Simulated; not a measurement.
# Al_i (6-fold void) (+3) in a 72-atom cell of AlN (P6_3mc)

One charge state (+3) of a self-interstitial in AlN (P6_3mc), run in a cell of 72 host atoms with 1 Al put in.

Method: plane-wave PAW DFT, r2SCAN; relaxation and single points of a defect supercell at fixed charge in a uniform background.

**1. The starting structure**

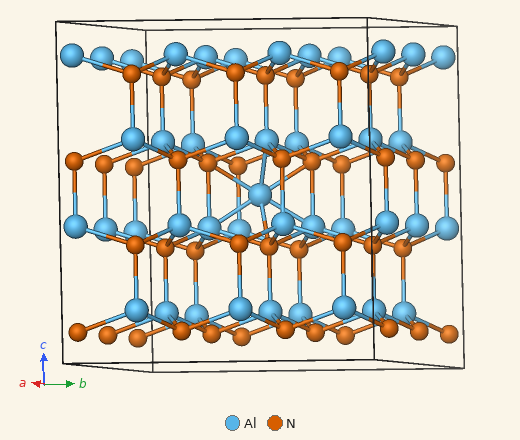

Start, viewed slightly off an axis; aluminium blue, nitrogen orange. Some periodic images of atoms are drawn too.

The cell holds 73 atoms: 37 Al and 36 N. Its edges and angles: a = 9.320 Å, b = 9.320 Å, c = 9.956 Å, α = 90.0°, β = 90.0°, γ = 120.0°. It derives from AlN (space group P6_3mc). Nearest the centre at fractional (0.768, 0.717, 0.095): Al73 at 0.00 Å, N71 at 1.82 Å, Al65 at 1.82 Å, Al62 at 1.82 Å, N60 at 1.82 Å, Al70 at 1.82 Å, N68 at 1.82 Å, N39 at 2.78 Å. The cell carries charge +3.

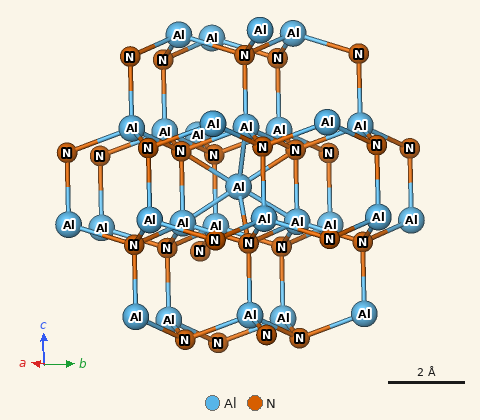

The atoms within 5 Å of the centre.

Structure file:

```xyz
73
Lattice="9.3196 0.0000 0.0000 -4.6598 8.0710 0.0000 0.0000 0.0000 9.9565" Properties=species:S:1:pos:R:3 pbc="T T T"
Al    1.5533    0.8968    2.4852
Al    0.0000    1.7936    4.9743
N     1.5533    0.8968    4.3848
N     0.0000    1.7936    1.8957
Al    1.5533    0.8968    7.4634
Al    0.0000    1.7936    9.9525
N     1.5533    0.8968    9.3631
N     0.0000    1.7936    6.8739
Al    0.0000    3.5871    2.4852
Al   -1.5533    4.4839    4.9743
N     0.0000    3.5871    4.3848
N    -1.5533    4.4839    1.8957
Al    0.0000    3.5871    7.4634
Al   -1.5533    4.4839    9.9525
N     0.0000    3.5871    9.3631
N    -1.5533    4.4839    6.8739
Al   -1.5533    6.2774    2.4852
Al   -3.1065    7.1742    4.9743
N    -1.5533    6.2774    4.3848
N    -3.1065    7.1742    1.8957
Al   -1.5533    6.2774    7.4634
Al   -3.1065    7.1742    9.9525
N    -1.5533    6.2774    9.3631
N    -3.1065    7.1742    6.8739
Al    4.6598    0.8968    2.4852
Al    3.1065    1.7936    4.9743
N     4.6598    0.8968    4.3848
N     3.1065    1.7936    1.8957
Al    4.6598    0.8968    7.4634
Al    3.1065    1.7936    9.9525
N     4.6598    0.8968    9.3631
N     3.1065    1.7936    6.8739
Al    3.1065    3.5871    2.4852
Al    1.5533    4.4839    4.9743
N     3.1065    3.5871    4.3848
N     1.5533    4.4839    1.8957
Al    3.1065    3.5871    7.4634
Al    1.5533    4.4839    9.9525
N     3.1065    3.5871    9.3631
N     1.5533    4.4839    6.8739
Al    1.5533    6.2774    2.4852
Al    0.0000    7.1742    4.9743
N     1.5533    6.2774    4.3848
N     0.0000    7.1742    1.8957
Al    1.5533    6.2774    7.4634
Al    0.0000    7.1742    9.9525
N     1.5533    6.2774    9.3631
N     0.0000    7.1742    6.8739
Al    7.7663    0.8968    2.4852
Al    6.2130    1.7936    4.9743
N     7.7663    0.8968    4.3848
N     6.2130    1.7936    1.8957
Al    7.7663    0.8968    7.4634
Al    6.2130    1.7936    9.9525
N     7.7663    0.8968    9.3631
N     6.2130    1.7936    6.8739
Al    6.2130    3.5871    2.4852
Al    4.6598    4.4839    4.9743
N     6.2130    3.5871    4.3848
N     4.6598    4.4839    1.8957
Al    6.2130    3.5871    7.4634
Al    4.6598    4.4839    9.9525
N     6.2130    3.5871    9.3631
N     4.6598    4.4839    6.8739
Al    4.6598    6.2774    2.4852
Al    3.1065    7.1742    4.9743
N     4.6598    6.2774    4.3848
N     3.1065    7.1742    1.8957
Al    4.6598    6.2774    7.4634
Al    3.1065    7.1742    9.9525
N     4.6598    6.2774    9.3631
N     3.1065    7.1742    6.8739
Al    3.8169    5.7908    0.9459
```

The host's dielectric constants go in as inputs: (4.49, 4.49, 4.72) for the electrons alone, (8.15, 8.15, 9.65) with the ions, computed on the host (DFPT, PBEsol, on the r2SCAN cell), and a cell off the functional's own equilibrium shifts the ionic part.

The cell's shortest repeat is 9.3 Å.

**2. Relaxation, r2SCAN**

Random displacements of about 0.05 Å break the site symmetry at the start, so that the relaxation can reach a distorted minimum if there is one. Forces are taken at one point at (¼, ¼, ¼). The cell holds 3 electrons fewer than the neutral one, with a uniform background that keeps it neutral on the whole.

Contents of qp3.relax/input.yaml:

```yaml
crystal:
  lattice:
    - [3.10652185, 3.0e-08, 0.0]
    - [-1.55326095, 2.69032682, 0.0]
    - [0.0, 0.0, 4.97823886]
  atoms:
    - { symbol: Al, position: [0.66666667, 0.33333333, 0.49920333] }
    - { symbol: Al, position: [0.33333333, 0.66666667, 0.99920333] }
    - { symbol: "N", position: [0.66666667, 0.33333333, 0.88079667] }
    - { symbol: "N", position: [0.33333333, 0.66666667, 0.38079667] }
  supercell: [3, 3, 2]
  defects:
    - { interstitial: { symbol: Al, position: [0.768304, 0.717485, 0.095] } }
total_charge: 3
basis:
  ecutwfc: 500
  xc_grid: 2
hamiltonian:
  xc: r2scan
  pseudopotentials: { kind: paw, paw: { folder: soft_1 } }
kpoints:
  mp_grid: { grid: [1, 1, 1], shift: [0.25, 0.25, 0.25] }
scf:
  occupations: { method: fixed }
  max_iter: 80
output:
  forces: true
  charged_corrections: { epsilon: [4.49, 4.49, 4.72], static_epsilon: [8.15, 8.15, 9.65] }
relax:
  f_tol: 0.02
  max_steps: 80
  random_displacement: { amplitude: 0.05, seed: 9111 }
checkpoint:
  write: "../qp3.relax.run"
  compress: false
  write_wavefunctions: true
  write_every: 100000
```

The run is started by

```bash
dft run input.yaml --threads 4 --pin off --max-ram 7536MiB --backend cpu --events-out ev --progress --plain --runs-dir out
```

Numbers of over 12 decimals in the logs are rounded to 6 here.

What it wrote:

```text
[... repeated set-up lines and file paths are left out, and long positions are rounded to six places ...]
Engine: dft, aarch64-unknown-linux-gnu
Pseudopotentials: kind: paw
Pseudopotential: Al, paw, valence charge 3, recommended cutoff 500 eV (meta_gga), soft_1/Al.paw
Pseudopotential: N, paw, valence charge 5, recommended cutoff 500 eV (meta_gga), soft_1/N.paw
Functional definition: r2SCAN
  parameter k0 = 0.174
  parameter k1 = 0.065
  parameter a1 = 4.9479
  exchange = r2scan_x(k0 = k0, k1 = k1, a1 = a1)
  correlation = r2scan_c
Crystal: 73 atoms, lattice volume = 748.907 Å³
Basis set: ecut = 500 eV, 18913 PW (Γ), exchange–correlation on 144×144×150 points (8 copies of the dense FFT grid, shifted against one another)
Bands: 217, of which v1, the nominal top of the filled ones, is band 144 counted from 1 (143 counted from 0)
Symmetry: 1 space group operations
k-points: 1
Non-local potential: Al, projectors of the file, l = 0: 2, l = 1: 2, l = 2: 1
Non-local potential: N, projectors of the file, l = 0: 2, l = 1: 2, l = 2: 1
PAW form: soft (Blöchl's): semilocal exchange-correlation on the pseudo side does not see the compensation charge
PAW frozen core: Al, regenerated for the run's functional (the file was generated under x = pbe(κ = 0.804, μ = 0.219515), c = pbe(β = 0.066725))
PAW frozen core: N, regenerated for the run's functional (the file was generated under x = pbe(κ = 0.804, μ = 0.219515), c = pbe(β = 0.066725))
PAW one-centre angular grid: Al, 302 points (default); XC on 160 Gauss nodes
PAW one-centre angular grid: N, 302 points (default); XC on 160 Gauss nodes
Initial density: superposition of atomic densities (chi_scale 0.1, normalization cell, long waves kept (reshape's long-wave potential 0.16 eV rms))
Initial wavefunctions: pseudopotential atomic-orbital guess
Functional: x = r2scan, c = r2scan; τ floored in thin density (d = 2e-4 eV/Å³)
SCF iter   1: F=—  HF=-34020.206017 eV  |F-HF|=—  |Δ(HF+E_count)|=         —  Δρ=1.44e-1  dr2=1.93e2  dr2_τ=2.06e1  ethr=3.10e-3  ⟨swp⟩=5.0  Hψ=746  notcnv=0  defer=71
preconditioner: auto → Resta (q_TF=auto, 2.327 Å⁻¹)  ε∞=3.3  [insulator: Δε(μ)=3.343 eV  Ē_g=15.260 eV  n_scr=156 (ndim 8)  ℏωp=23.0 eV  f_vac=0.000  ε∞_Penn≈3.3]
SCF iter   2: F=—  HF=-33971.154643 eV  |F-HF|=—  |Δ(HF+E_count)|=    4.91e1  Δρ=4.84e-2  dr2=1.22e1  dr2_τ=4.49e0  ethr=3.10e-3  ⟨swp⟩=4.0  Hψ=486  notcnv=0  defer=71
SCF iter   3: F=—  HF=-33974.898150 eV  |F-HF|=—  |Δ(HF+E_count)|=    3.74e0  Δρ=2.52e-2  dr2=3.22e0  dr2_τ=1.67e-1  ethr=3.10e-3  ⟨swp⟩=3.0  Hψ=371  notcnv=0  defer=71
SCF iter   4: F=—  HF=-33975.197581 eV  |F-HF|=—  |Δ(HF+E_count)|=   2.99e-1  Δρ=3.88e-3  dr2=1.15e-1  dr2_τ=1.66e-2  ethr=1.12e-3  ⟨swp⟩=3.0  Hψ=294  notcnv=0  defer=71
SCF iter   5: F=—  HF=-33975.182353 eV  |F-HF|=—  |Δ(HF+E_count)|=   1.52e-2  Δρ=1.36e-3  dr2=1.25e-2  dr2_τ=2.21e-3  ethr=3.99e-5  ⟨swp⟩=3.0  Hψ=370  notcnv=0  defer=71
SCF iter   6: F=—  HF=-33975.181451 eV  |F-HF|=—  |Δ(HF+E_count)|=   9.02e-4  Δρ=3.17e-4  dr2=6.78e-4  dr2_τ=6.79e-5  ethr=4.33e-6  ⟨swp⟩=2.0  Hψ=294  notcnv=0  defer=71
SCF iter   7: F=—  HF=-33975.181192 eV  |F-HF|=—  |Δ(HF+E_count)|=   2.59e-4  Δρ=1.18e-4  dr2=1.06e-4  dr2_τ=1.39e-5  ethr=2.35e-7  ⟨swp⟩=2.0  Hψ=289  notcnv=0  defer=71
SCF iter   8: F=-33975.181182 eV  HF=-33975.181184 eV  |F-HF|=2.71e-6  |Δ(HF+E_count)|=   7.45e-6  Δρ=3.24e-5  dr2=7.03e-6  dr2_τ=1.16e-6  ethr=3.47e-9  ⟨swp⟩=2.0  Hψ=654  notcnv=0
SCF 1 converged in 8 iterations: F = -33975.181182 eV  dr2 = 7.03e-6
  greatest PAW one-centre occupation: 0.815 electrons in one spin orbital (limit 2), on the N atom at site 70 (counted from 0), in its partial waves of l = 0
relax step   1: F+E_penalty+E_count = -33975.18118170 eV  Δ(F+E_penalty+E_count) = +0.000e0 eV  max|allowed force component| = 1.521e1 eV/Å  Δτ_max = 0.0000 Å  (8 SCF iters, dr2 threshold 1.00e-5 eV, accepted)
[... the SCF cycles and remarks between the steps are left out from here to the last step ...]
relax step   2: F+E_penalty+E_count = -33985.47221328 eV  Δ(F+E_penalty+E_count) = -1.029e1 eV  max|allowed force component| = 6.490e0 eV/Å  Δτ_max = 0.1980 Å  (6 SCF iters, dr2 threshold 1.00e-4 eV, accepted)
relax step   3: F+E_penalty+E_count = -33989.45978314 eV  Δ(F+E_penalty+E_count) = -3.988e0 eV  max|allowed force component| = 2.757e0 eV/Å  Δτ_max = 0.1981 Å  (6 SCF iters, dr2 threshold 1.00e-4 eV, accepted)
relax step   4: F+E_penalty+E_count = -33990.24644610 eV  Δ(F+E_penalty+E_count) = -7.867e-1 eV  max|allowed force component| = 1.869e0 eV/Å  Δτ_max = 0.2000 Å  (5 SCF iters, dr2 threshold 1.00e-4 eV, accepted)
relax step   5: F+E_penalty+E_count = -33990.66803639 eV  Δ(F+E_penalty+E_count) = -4.216e-1 eV  max|allowed force component| = 5.817e-1 eV/Å  Δτ_max = 0.2000 Å  (5 SCF iters, dr2 threshold 1.00e-4 eV, accepted)
relax step   6: F+E_penalty+E_count = -33990.72030478 eV  Δ(F+E_penalty+E_count) = -5.227e-2 eV  max|allowed force component| = 3.107e-2 eV/Å  Δτ_max = 0.1035 Å  (5 SCF iters, dr2 threshold 3.28e-5 eV, accepted)
relax step   7: F+E_penalty+E_count = -33990.72030747 eV  Δ(F+E_penalty+E_count) = -2.689e-6 eV  max|allowed force component| = 3.131e-2 eV/Å  Δτ_max = 0.0000 Å  (4 SCF iters, accepted)
relax step   8: F+E_penalty+E_count = -33990.71978158 eV  Δ(F+E_penalty+E_count) = +5.259e-4 eV  max|allowed force component| = 4.015e-2 eV/Å  Δτ_max = 0.0076 Å  (6 SCF iters, rejected (line search))
SCF iter   1: F=—  HF=-33990.721782 eV  |F-HF|=—  |Δ(HF+E_count)|=         —  Δρ=3.52e-4  dr2=1.18e-3  dr2_τ=4.10e-3  ethr=3.71e-6  ⟨swp⟩=4.0  Hψ=419  notcnv=0  defer=71
SCF iter   2: F=—  HF=-33990.721422 eV  |F-HF|=—  |Δ(HF+E_count)|=   3.60e-4  Δρ=2.06e-4  dr2=3.81e-4  dr2_τ=4.28e-6  ethr=4.09e-7  ⟨swp⟩=1.0  Hψ=225  notcnv=0  defer=71
SCF iter   3: F=—  HF=-33990.721322 eV  |F-HF|=—  |Δ(HF+E_count)|=   1.00e-4  Δρ=4.02e-5  dr2=7.49e-6  dr2_τ=1.04e-6  ethr=1.32e-7  ⟨swp⟩=3.0  Hψ=280  notcnv=0  defer=67
SCF iter   4: F=—  HF=-33990.720807 eV  |F-HF|=—  |Δ(HF+E_count)|=   5.16e-4  Δρ=1.52e-5  dr2=1.33e-6  dr2_τ=2.08e-7  ethr=2.60e-9  ⟨swp⟩=2.0  Hψ=294  notcnv=0  defer=67
SCF iter   5: F=—  HF=-33990.720807 eV  |F-HF|=—  |Δ(HF+E_count)|=   3.58e-7  Δρ=4.06e-6  dr2=1.47e-7  dr2_τ=1.71e-8  ethr=4.61e-10  ⟨swp⟩=2.0  Hψ=294  notcnv=0  defer=67
SCF iter   6: F=-33990.720807 eV  HF=-33990.720807 eV  |F-HF|=4.95e-10  |Δ(HF+E_count)|=   1.48e-8  Δρ=7.54e-7  dr2=4.05e-9  dr2_τ=4.08e-10  ethr=3.47e-11  ⟨swp⟩=3.0  Hψ=509  notcnv=0
SCF 9 converged in 6 iterations: F = -33990.720807 eV  dr2 = 4.05e-9
relax step   9: F+E_penalty+E_count = -33990.72080688 eV  Δ(F+E_penalty+E_count) = -4.994e-4 eV  max|allowed force component| = 1.089e-2 eV/Å  Δτ_max = 0.0032 Å  (6 SCF iters, accepted)
NSCF: frozen V_eff on 1 k-points
the band table was solved once a step of the walk had ended and its energy, with any forces and stress, was formed, with the checks that follow a solve (1197 applications of the Hamiltonian). They found nothing against the state; [...]
iter 1 solved again at ethr=1.44e-12 eV; its pass at ethr=3.10e-3 eV (dr2=4.16e-9 eV) is discarded
SCF iter   1: F=—  HF=-33990.720807 eV  |F-HF|=—  |Δ(HF+E_count)|=         —  Δρ=7.54e-7  dr2=4.05e-9  dr2_τ=4.06e-10  ethr=1.44e-12  ⟨swp⟩=2.0  Hψ=748  notcnv=0
SCF iter   2: F=-33990.720807 eV  HF=-33990.720807 eV  |F-HF|=8.66e-10  |Δ(HF+E_count)|=  8.08e-10  Δρ=3.82e-7  dr2=9.88e-10  dr2_τ=6.44e-11  ethr=1.41e-12  ⟨swp⟩=2.0  Hψ=365  notcnv=0
SCF 10 converged in 2 iterations: F = -33990.720807 eV  dr2 = 9.88e-10
NSCF: frozen V_eff on 1 k-points
the band table was solved once a step of the walk had ended and its energy, with any forces and stress, was formed, with the checks that follow a solve (772 applications of the Hamiltonian). They found nothing against the state; [...]
SCF converged after 2 iterations
Free energy (F): -33990.720807 eV
Harris-Foulkes:  -33990.720807 eV  (|F-HF|=8.66e-10)
Internal energy: -33990.720807 eV  (E = F + TS)
E sigma→0 (E₀):  -33990.720807 eV
Fermi energy:    6.912546 eV
--- Per-component energies (eV) ---
  E_band       = 446.784101
  E_kinetic    = 5674.335897
  E_local      = -7562.637447  (includes V_loc(G=0)·N_el)
  E_nonlocal   = 1574.413170
  E_hartree    = 2832.437543
  E_xc         = -3479.564883
  E_vxc        = -4244.369610  (∫ρ·V_xc dr)
  E_paw        = -22251.526339  (= ΣΔE_a)
  E_vpaw       = -886.026192  (= ΣTr[D̂ρ^β])
  E_aug_tail   = 0.000256  (compensation charges beyond the density's cutoff)
  E_vtau       = 226.193014  (kinetic-family band-sum trace: ∫τ·v_τ [+ j·A + Jᵃ·Aᵃ] dr)
  E_ewald      = -10774.890672
  E_core_change = -3.288332  (= ΣΔE_core)
  E_smearing   = -0.000000  (= −TS)
  E_closure    = -0.000000  (closes the sum)
  E_deformation_potential = 52.722188  (in the stress; not in F)
  Σ components = -33990.720807   (vs F -33990.720807, Δ=0.00e0)
--- Forces (eV/Å), atoms counted from 1 ---
  atom   1  Al    -0.00184564    -0.00232576     0.00073134
  atom   2  Al     0.00443317    -0.00543709     0.00224675
  [... 30 atoms left out ...]
  atom  33  Al     0.00374429    -0.00548294    -0.00497758
  [... 5 atoms left out ...]
  atom  39  N     -0.00299601     0.00186165     0.00405741
  [... 7 atoms left out ...]
  atom  47  N     -0.00006639    -0.00329524     0.00412494
  [... 12 atoms left out ...]
  atom  60  N     -0.00359681     0.00030636     0.00068371
  [... 1 atom left out ...]
  atom  62  Al    -0.00697726    -0.00106556     0.00704345
  [... 2 atoms left out ...]
  atom  65  Al    -0.00602084    -0.00347571     0.00221504
  [... 2 atoms left out ...]
  atom  68  N     -0.00095854    -0.00435121    -0.00223333
  [... 1 atom left out ...]
  atom  70  Al    -0.00208496     0.00025749     0.00318254
  atom  71  N     -0.00008036     0.00255397     0.00302560
  [... 1 atom left out ...]
  atom  73  Al     0.00204162     0.00266819     0.00339664
  max |Σ_I F_I| component: 6.49e-2 eV/Å
--- Charged-cell corrections in eV (Makov–Payne, q = +3.000 e, ε = [8.150, 8.150, 9.650]) ---
  F (periodic)     = -33990.720807  (uncorrected; the corrections below are reported, never added to it)
  E_corr1          = +2.364997  (monopole, q²α_M/2ε̄L, of the cell on which ε is isotropic)
  F Makov-Payne    = -33988.355809  (F + E_corr1; no measured alignment; for a localised charge, not one spread in a band: unchecked)
  no potential alignment in this run, which stands beside a crystal: run the host's input off dft write-host-input, and read the two finished runs by dft place-levels (neither reads a slab, a wire or a sheet, whose cell leaves a vacuum)
--- Band table (eV) ---
  k-point 0: bands = ["-9.2001", "-8.4796", "-8.2839", "-8.2356", [... 209 left out ...] "17.9856", "18.0328", "18.0819", "18.1942"]
--- Relaxed structure (9 steps of the walk, 8 accepted, 0 SCFs on fresh bases) ---
  F+E_penalty+E_count = -33990.72080688 eV   max|allowed force component| = 1.089e-2 eV/Å
  atoms:
    - { symbol: Al, position: [0.224327, 0.110990, 0.251971] }
    - { symbol: Al, position: [0.113252, 0.222040, 0.496691] }
    [... 30 atoms left out ...]
    - { symbol: Al, position: [0.549481, 0.429531, 0.262721] }
    [... 5 atoms left out ...]
    - { symbol: N, position: [0.561714, 0.454329, 0.946491] }
    [... 7 atoms left out ...]
    - { symbol: N, position: [0.561433, 0.773869, 0.946245] }
    [... 12 atoms left out ...]
    - { symbol: N, position: [0.773743, 0.561578, 0.183885] }
    [... 1 atom left out ...]
    - { symbol: Al, position: [0.791241, 0.544103, 0.976899] }
    [... 2 atoms left out ...]
    - { symbol: Al, position: [0.905833, 0.785840, 0.262695] }
    [... 2 atoms left out ...]
    - { symbol: N, position: [0.773613, 0.877130, 0.183885] }
    [... 1 atom left out ...]
    - { symbol: Al, position: [0.791159, 0.912905, 0.977426] }
    - { symbol: N, position: [0.880967, 0.773572, 0.946480] }
    [... 1 atom left out ...]
    - { symbol: Al, position: [0.668648, 0.666647, 0.099642] }
```

The job ended after 3.4 min (4 threads of Arm Neoverse N1, shared host; peak memory 1.6 GiB).

The steps of the relaxation:

| step | energy less that of the first step (eV) | largest force component (eV/Å) |
| --- | --- | --- |
| 1 | 0.0000 | 15.2123 |
| 2 | -10.2910 | 6.4897 |
| 3 | -14.2786 | 2.7574 |
| 4 | -15.0653 | 1.8693 |
| 5 | -15.4869 | 0.5817 |
| 6 | -15.5391 | 0.0311 |
| 7 | -15.5391 | 0.0313 |
| 8 | -15.5386 | 0.0401 |
| 9 | -15.5396 | 0.0109 |

Relaxation step 8 was tried and not accepted.

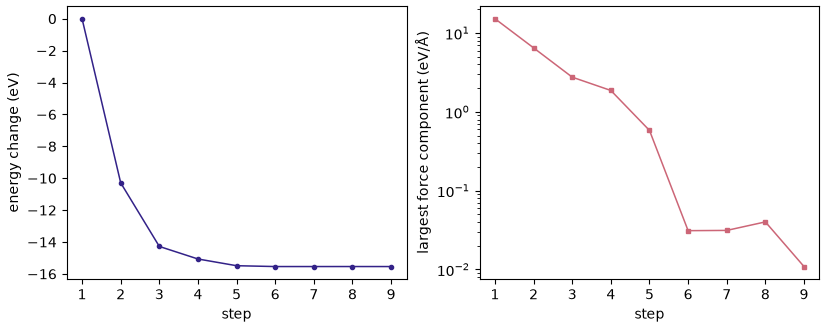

Energy and largest force along the relaxation.

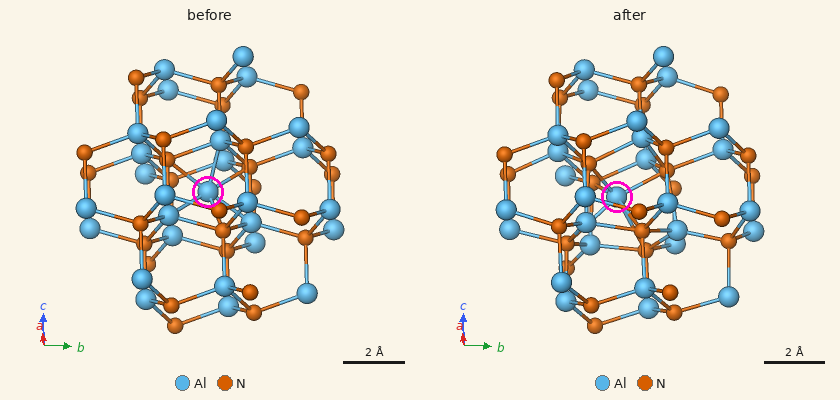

Before and after: the atoms that start within 5 Å of the centre. Al73, which moves most, is ringed if it is among them.

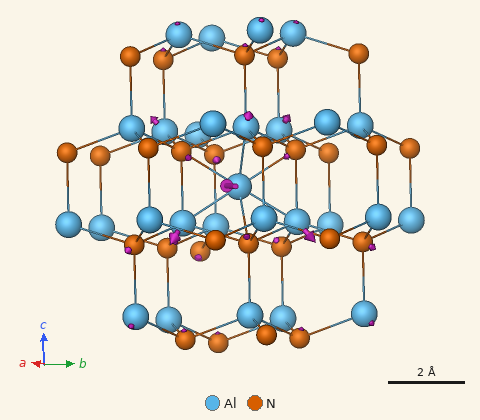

Displacements in the relaxation from the typed sites near the centre, exaggerated, the mean shift taken out; the longest in the cell stands for 0.81 Å.

The atoms that moved most (Å, from the sites as typed, ahead of the random displacement, the mean shift of all atoms taken out):

| atom | dx | dy | dz | length |
| --- | --- | --- | --- | --- |
| Al73 | -0.696 | -0.407 | 0.046 | 0.808 |
| Al62 | 0.175 | -0.090 | -0.226 | 0.300 |
| Al70 | 0.009 | 0.197 | -0.221 | 0.296 |
| Al38 | -0.157 | -0.089 | -0.220 | 0.285 |
| Al65 | 0.117 | 0.068 | 0.130 | 0.187 |
| Al33 | 0.009 | -0.117 | 0.130 | 0.176 |
| Al41 | -0.093 | 0.065 | 0.128 | 0.171 |
| N55 | 0.009 | 0.110 | -0.063 | 0.127 |

The largest force component ends at 0.0109 eV/Å, within the tolerance of 0.02 eV/Å. The energy fell by 15.54 eV, counted from the randomly displaced start.

Neighbours of Al73 at the end:

| atom | distance (Å) |
| --- | --- |
| N60 | 1.892 |
| N36 | 1.894 |
| N68 | 1.895 |
| N39 | 2.294 |
| N71 | 2.294 |
| N47 | 2.308 |
| Al62 | 2.326 |
| Al38 | 2.330 |
| Al70 | 2.330 |

[end of part 1 of 2]

[Logs are printed without paths, hosts, clocks, repeated set-up lines and the standing remarks that a program may print on its own settings, such as how far it seeks lower states.]

[Hosts, paths, dates, database ids (printed as entryN), source tags and the programs' standing remarks are cut or masked in the printed files.]

[A defect's name tells the site on which it was built; relaxed atoms can leave that site.]

[For some hosts the program warned that the k-mesh of the response run may be too coarse for force constants and the static dielectric constant; such warnings are not shown here.]
